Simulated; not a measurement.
# BFH4Si: single points with varied inputs, part 2 of 2

Gaussian basis; the settings change from run to run. The steps go on from the part before.

## (7) LC-wPBE/def2-TZVP

This run has multiplicity 3, atoms shaken by 0.08 Å, a grid of angular degree 11.

File in.yaml:

```yaml
crystal:
  periodic: [false, false, false]
  atoms:
    - {symbol: B, position_ang: [-0.830191, 0.217547, -0.725647]}
    - {symbol: Si, position_ang: [0.682067, -0.137565, 0.466688]}
    - {symbol: F, position_ang: [0.839079, -1.901789, 0.697886]}
    - {symbol: H, position_ang: [-1.659481, -0.550611, -1.170063]}
    - {symbol: H, position_ang: [-1.102194, 1.341155, -0.900387]}
    - {symbol: H, position_ang: [0.474976, 0.555101, 1.819996]}
    - {symbol: H, position_ang: [1.776618, 0.213638, -0.263205]}
basis:
  gaussian: {orbitals: def2-TZVP, final_grid: {core_spheres: 5, valence_spheres: 4, degree: 11}}
magnetization: {spin_polarized: true, initial_magnetization: 2}
hamiltonian: {xc: {name: LC-wPBE}}
output: {forces: true}
```

On the command line:

```
$ dft run in.yaml --threads 2 --pin off --events-out ev --progress --plain --max-ram 4352MiB
```

The log of the run:

```text
Functional definition: LC-wPBE
  name "LC-wPBE"
  cite "Vydrov & Scuseria, J. Chem. Phys. 125, 234109 (2006) doi:10.1063/1.2409292"
  cite "Heyd & Scuseria, J. Chem. Phys. 120, 7274 (2004) doi:10.1063/1.1668634"
  cite "Ernzerhof & Perdew, J. Chem. Phys. 109, 3313 (1998) doi:10.1063/1.476928"
  cite "Perdew, Burke & Ernzerhof, Phys. Rev. Lett. 77, 3865 (1996) doi:10.1103/PhysRevLett.77.3865"
  parent pbe
  parameter omega = 0.4/bohr
  exchange = pbe_x_sr(omega) + exact_x_lr(omega)
  correlation = pbe_c
753 factors; their error is unknown
294 factors; integrals over basis functions are off by at most 1.8e-5 eV
mean field evaluation 1: about -11326.8795 eV, gradient 2.4e1 eV
mean field evaluation 2: about -11326.7077 eV, gradient 3.2e1 eV
mean field evaluation 4: about -11329.4167 eV, gradient 1.0e0 eV
mean field evaluation 8: about -11329.4640 eV, gradient 1.2e-1 eV
mean field evaluation 16: about -11329.4546 eV, gradient 1.4e-3 eV
mean field -11329.45455679 eV, -416.3497755819 hartree, gradient 3.4e-5 eV, S^2 2.007278; 2 other end points of the search recorded, 0 dependent functions left out
the calculation of the forces begins
reference -11329.45455680 eV, -416.3497755821 hartree; 17, 15 occupied and 106, 108 virtual orbitals, 753 factors
Total energy: -11329.45455680 eV, -416.3497755821 hartree
Atom 0 at    -0.830191     0.217547    -0.725647 Å, force    -2.823539    -0.659839    -2.045582 eV/Å
Atom 1 at     0.682067    -0.137565     0.466688 Å, force    -1.144442    -4.257818     3.176850 eV/Å
Atom 2 at     0.839079    -1.901789     0.697886 Å, force    -0.523418     4.082548    -0.461407 eV/Å
Atom 3 at    -1.659481    -0.550611    -1.170063 Å, force     1.008014    -0.633198     0.706638 eV/Å
Atom 4 at    -1.102194     1.341155    -0.900387 Å, force     1.019708     1.200374     0.721558 eV/Å
Atom 5 at     0.474976     0.555101     1.819996 Å, force     0.175687    -0.510506    -0.758257 eV/Å
Atom 6 at     1.776618     0.213638    -0.263205 Å, force     2.287990     0.778440    -1.339800 eV/Å
Dipole moment:     0.276147     0.418424     0.196610 e Å
```

Wall time 1.6 s (2 threads of Intel Xeon Platinum 8488C, shared host).

Largest force 5.434 eV/Å, dipole 2.59 D, ⟨S²⟩ 2.007.

## (8) wB97M-V/cc-pVDZ

This run has relativity set to scalar, high accuracy.

File in.yaml:

```yaml
crystal:
  periodic: [false, false, false]
  atoms:
    - {symbol: B, position_ang: [-0.945934, 0.255563, -0.690372]}
    - {symbol: Si, position_ang: [0.639184, -0.187090, 0.445913]}
    - {symbol: F, position_ang: [0.788016, -1.755477, 0.760733]}
    - {symbol: H, position_ang: [-1.717605, -0.554227, -1.108295]}
    - {symbol: H, position_ang: [-1.134765, 1.403732, -0.971403]}
    - {symbol: H, position_ang: [0.542185, 0.520404, 1.753641]}
    - {symbol: H, position_ang: [1.890119, 0.249196, -0.236117]}
basis:
  gaussian: {orbitals: cc-pVDZ}
hamiltonian: {xc: {name: wB97M-V}, pseudopotentials: {relativity: scalar}}
accuracy: high
output: {forces: true}
```

Same command.

The log of the run:

```text
Functional definition: wB97M-V
  name "wB97M-V"
  cite "Mardirossian & Head-Gordon, J. Chem. Phys. 144, 214110 (2016) doi:10.1063/1.4952647"
  cite "Becke, J. Chem. Phys. 107, 8554 (1997) doi:10.1063/1.475007"
  cite "Vydrov & Van Voorhis, J. Chem. Phys. 133, 244103 (2010) doi:10.1063/1.3521275"
  # Of w^i u^j: cxij and so on, Table III.
  parameter omega = 0.3/bohr
  parameter cx = 0.15
  parameter cx01 = 1.007
  parameter cx10 = 0.259
  parameter css00 = 0.443
  parameter css04 = -1.437
  parameter css10 = -4.535
  parameter css20 = -3.390
  parameter css43 = 4.278
  parameter cos00 = 1.000
  parameter cos10 = 1.358
  parameter cos20 = 2.924
  parameter cos21 = -8.812
  parameter cos60 = -1.390
  parameter cos61 = 9.142
  parameter b = 6.0
  parameter c = 0.01
  gx(w, u) = 1 - cx + cx01*u + cx10*w
  gss(w, u) = css00 + css04*u^4 + css10*w + css20*w^2 + css43*w^4*u^3
  gos(w, u) = cos00 + cos10*w + (cos20 + cos21*u)*w^2 + (cos60 + cos61*u)*w^6
  exchange = spin_sum(e_x_unif_sr(omega)*gx(b97_w, b97_u_x)) + cx*exact_x_sr(omega) + exact_x_lr(omega)
  correlation = spin_sum(e_c_pw_mod_same_spin*gss(b97_w, b97_u_same))
      + integral(e_c_pw_mod_opposite_spin*gos(b97_w_opposite, b97_u_opposite)) + vv10(b, c)
1494 factors; integrals over basis functions are off by at most 3.9e-9 eV
325 factors; integrals over basis functions are off by at most 2.2e-9 eV
mean field evaluation 1: about -11349.7180 eV, gradient 2.7e1 eV
mean field evaluation 2: about -11349.7541 eV, gradient 3.0e1 eV
mean field evaluation 4: about -11351.0391 eV, gradient 4.1e-1 eV
mean field evaluation 8: about -11351.0454 eV, gradient 1.8e-2 eV
mean field evaluation 16: about -11351.0454 eV, gradient 1.1e-6 eV
mean field -11351.04540157 eV, -417.1432244927 hartree, gradient 3.1e-8 eV, S^2 0.000000; 0 other end points of the search recorded, 0 dependent functions left out
the calculation of the forces begins
reference -11351.04540587 eV, -417.1432246509 hartree; 16, 16 occupied and 50, 50 virtual orbitals, 1494 factors
Total energy: -11351.04540587 eV, -417.1432246509 hartree
Relativity: scalar
Atom 0 at    -0.945934     0.255563    -0.690372 Å, force     0.102679    -0.033626     0.074419 eV/Å
Atom 1 at     0.639184    -0.187090     0.445913 Å, force    -0.175272     1.664347    -0.346139 eV/Å
Atom 2 at     0.788016    -1.755477     0.760733 Å, force     0.147422    -1.712330     0.333222 eV/Å
Atom 3 at    -1.717605    -0.554227    -1.108295 Å, force    -0.093639    -0.121752    -0.047139 eV/Å
Atom 4 at    -1.134765     1.403732    -0.971403 Å, force    -0.013008     0.151694    -0.029265 eV/Å
Atom 5 at     0.542185     0.520404     1.753641 Å, force    -0.016451     0.032336     0.054907 eV/Å
Atom 6 at     1.890119     0.249196    -0.236117 Å, force     0.048269     0.019330    -0.040005 eV/Å
Dipole moment:    -0.105652     0.260752    -0.106968 e Å
```

It took 12 s on 2 threads of Intel Xeon Platinum 8488C, shared host.

Largest force 1.751 eV/Å, dipole 1.45 D.

## (9) rPW86-PBE/aug-cc-pVDZ

Set apart from the defaults: multiplicity 3, D3(BJ) dispersion.

in.yaml, as its differences from that of step 8:

```diff
@@ -11,5 +11,5 @@
 basis:
-  gaussian: {orbitals: cc-pVDZ}
-hamiltonian: {xc: {name: wB97M-V}, pseudopotentials: {relativity: scalar}}
-accuracy: high
+  gaussian: {orbitals: aug-cc-pVDZ}
+magnetization: {spin_polarized: true, initial_magnetization: 2}
+hamiltonian: {xc: {name: rPW86-PBE}, dispersion: d3bj}
 output: {forces: true}
```

The command is unchanged.

The log of the run:

```text
Functional definition: rPW86-PBE
  name "rPW86-PBE"
  cite "Murray, Lee & Langreth, J. Chem. Theory Comput. 5, 2754 (2009) doi:10.1021/ct900365q"
  cite "Perdew, Burke & Ernzerhof, Phys. Rev. Lett. 77, 3865 (1996) doi:10.1103/PhysRevLett.77.3865"
  parent pbe
  exchange = rpw86_x
  correlation = pbe_c
974 factors; their error is unknown
mean field evaluation 1: about -11342.9232 eV, gradient 2.8e1 eV
mean field evaluation 2: about -11334.0328 eV, gradient 4.3e1 eV
mean field evaluation 4: about -11347.5819 eV, gradient 2.9e0 eV
mean field evaluation 8: about -11347.6449 eV, gradient 2.6e-1 eV
mean field evaluation 16: about -11347.5953 eV, gradient 3.6e-4 eV
mean field -11347.59534543 eV, -417.0164372683 hartree, gradient 5.6e-5 eV, S^2 2.004734; 2 other end points of the search recorded, 0 dependent functions left out
the calculation of the forces begins
reference -11347.59552806 eV, -417.0164439798 hartree; 17, 15 occupied and 92, 94 virtual orbitals, 974 factors
Total energy: -11347.69473136 eV, -417.0200896338 hartree
Atom 0 at    -0.945934     0.255563    -0.690372 Å, force    -1.743242     0.431932    -1.241198 eV/Å
Atom 1 at     0.639184    -0.187090     0.445913 Å, force     0.471242     1.504002     0.113871 eV/Å
Atom 2 at     0.788016    -1.755477     0.760733 Å, force    -0.007384    -1.680181     0.223104 eV/Å
Atom 3 at    -1.717605    -0.554227    -1.108295 Å, force     0.361930    -1.083764     0.389698 eV/Å
Atom 4 at    -1.134765     1.403732    -0.971403 Å, force     0.898772     0.658592     0.525212 eV/Å
Atom 5 at     0.542185     0.520404     1.753641 Å, force    -0.251096     0.138144     0.376405 eV/Å
Atom 6 at     1.890119     0.249196    -0.236117 Å, force     0.269777     0.031275    -0.387092 eV/Å
Dipole moment:     0.268112     0.161066     0.159789 e Å
```

Run time: 5.5 s. Hardware: 2 threads of Intel Xeon Platinum 8488C, shared host.

Largest force 2.183 eV/Å, dipole 1.69 D, ⟨S²⟩ 2.005.

## (10) RPBE/def2-SVP

This run has atoms shaken by 0.15 Å, finite nuclei, D3(BJ) with three-body dispersion.

File in.yaml:

```yaml
crystal:
  periodic: [false, false, false]
  atoms:
    - {symbol: B, position_ang: [-0.993518, 0.395325, -0.805964]}
    - {symbol: Si, position_ang: [0.640227, -0.006236, 0.577624]}
    - {symbol: F, position_ang: [0.971694, -1.893749, 0.565053]}
    - {symbol: H, position_ang: [-1.821325, -0.518711, -1.057229]}
    - {symbol: H, position_ang: [-1.139412, 1.244020, -1.031837]}
    - {symbol: H, position_ang: [0.286361, 0.382637, 1.815452]}
    - {symbol: H, position_ang: [1.894950, -0.026312, -0.267811]}
basis:
  gaussian: {orbitals: def2-SVP, nuclear_model: gaussian}
hamiltonian: {xc: {name: RPBE}, dispersion: d3bjatm}
output: {forces: true}
```

Launched as before.

The log of the run:

```text
Functional definition: RPBE
  name "RPBE"
  cite "Hammer, Hansen & Nørskov, Phys. Rev. B 59, 7413 (1999) doi:10.1103/PhysRevB.59.7413"
  cite "Perdew, Burke & Ernzerhof, Phys. Rev. Lett. 77, 3865 (1996) doi:10.1103/PhysRevLett.77.3865"
  parameter kappa = 0.804
  parameter beta = 0.06672455060314922
  exchange = rpbe_x(kappa = kappa, mu = beta*pi^2/3)
  correlation = pbe_c(beta = beta)
730 factors; their error is unknown
mean field evaluation 1: about -11322.3389 eV, gradient 3.9e1 eV
mean field evaluation 2: about -11298.1432 eV, gradient 1.2e2 eV
mean field evaluation 4: about -11325.8149 eV, gradient 7.0e0 eV
mean field evaluation 8: about -11325.9079 eV, gradient 1.2e-1 eV
mean field -11325.90795463 eV, -416.2194403564 hartree, gradient 4.3e-5 eV, S^2 0.000000; 0 other end points of the search recorded, 0 dependent functions left out
the calculation of the forces begins
reference -11325.90798606 eV, -416.2194415117 hartree; 16, 16 occupied and 50, 50 virtual orbitals, 730 factors
Total energy: -11326.52217009 eV, -416.2420123583 hartree
Atom 0 at    -0.993518     0.395325    -0.805964 Å, force     3.079610   -17.541494     6.156819 eV/Å
Atom 1 at     0.640227    -0.006236     0.577624 Å, force     0.238535    -5.788962    -5.875727 eV/Å
Atom 2 at     0.971694    -1.893749     0.565053 Å, force    -1.173558     3.173069     0.531758 eV/Å
Atom 3 at    -1.821325    -0.518711    -1.057229 Å, force     0.794816     0.611307    -0.005057 eV/Å
Atom 4 at    -1.139412     1.244020    -1.031837 Å, force    -2.858405    16.873858    -4.942978 eV/Å
Atom 5 at     0.286361     0.382637     1.815452 Å, force    -0.355282     1.368792     3.563374 eV/Å
Atom 6 at     1.894950    -0.026312    -0.267811 Å, force     0.274285     1.303430     0.571810 eV/Å
Dipole moment:    -0.147205     0.680580     0.007937 e Å
```

Run time: 0.5 s. Hardware: 2 threads of Intel Xeon Platinum 8488C, shared host.

Largest force 18.844 eV/Å, dipole 3.34 D.

## (11) All runs side by side

```
                level  charge  multiplicity  geometry  functions  energy (eV)    time
        RPA/def2-TZVP       0             3   relaxed        123   -11317.850   0.6 s
rPW86-PBE/aug-cc-pVTZ       0             1   relaxed        234   -11349.075    31 s
   PBEsol/def2-mTZVPP       0             1   relaxed         90   -11302.787  0.55 s
         B97M-V/6-31G       0             1   relaxed         39   -11331.052   1.5 s
      wB97X-V/pcseg-2       0             1    shaken        150   -11335.742   2.7 s
    LC-wPBE/def2-TZVP       0             3    shaken        123   -11329.455   1.6 s
      wB97M-V/cc-pVDZ       0             1   relaxed         66   -11351.045    12 s
rPW86-PBE/aug-cc-pVDZ       0             3   relaxed        109   -11347.695   5.5 s
        RPBE/def2-SVP       0             1    shaken         66   -11326.522   0.5 s
```

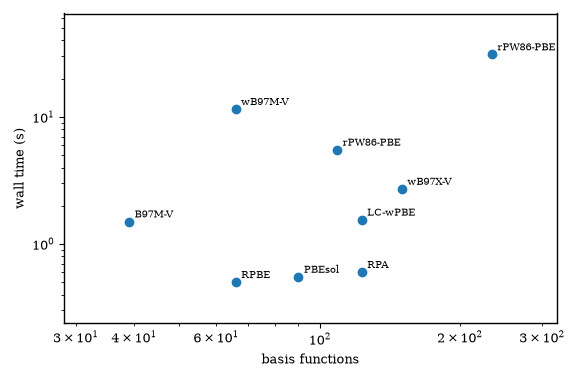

Wall time against the number of basis functions (shared host).

## (12) Outcome

The summary covers parts 1 to 2.

| quantity | value |
| --- | --- |
| runs | 9 |
| quickest | RPBE/def2-SVP, 0.5 s |
| slowest | rPW86-PBE/aug-cc-pVTZ, 31 s |
| spread of total energies, same state and geometry | 48.3 eV |
| dipole, same state and geometry | 1.37 to 2.07 D |

Run time spans a factor of 62, from RPBE/def2-SVP to rPW86-PBE/aug-cc-pVTZ. The jobs differ in tasks and options as well as level. Total energies at one charge and spin differ by 48 eV between levels, so only differences within one level mean anything. Some of these runs are scalar-relativistic and others not, which shifts the totals of all-electron atoms past neon by eV; core potentials, where a basis has them, take the core out of the total altogether. At the PBE0-D4/def2-TZVP geometry and in the same state, runs without warnings or point charges leave forces up to 3.40 eV/Å (B97M-V/6-31G), against 18.8 eV/Å where the atoms were moved. At that geometry and state the dipole changes by 51 % between the lowest and highest value.
